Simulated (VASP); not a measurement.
# How the atoms sit in LiHg

LiHg (space group Pm3̄m, No. 221), a = 3.262 Å. Cell and atoms were relaxed with PBEsol in VASP.

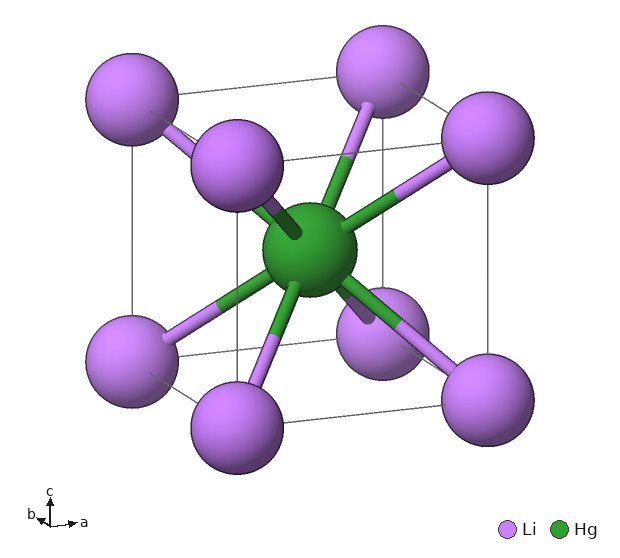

Thin lines mark the conventional cell.

Each Li has eight Hg neighbours, 2.83 Å away, at the corners of a regular cube. Each Hg has eight Li neighbours, 2.83 Å away, at the corners of a regular cube.

With 1 formula unit in a cell of 34.7 Å³ the density is 9.93 g/cm³.

Cost of the run (VASP, cell relaxation, PBEsol, LiHg, 2 atoms, k-mesh 20×20×20, cutoff 650 eV): 60 s of wall time on 4 MPI ranks of Intel Xeon Platinum 8259CL at 2.50GHz (Skylake/Cascade Lake), shared host.
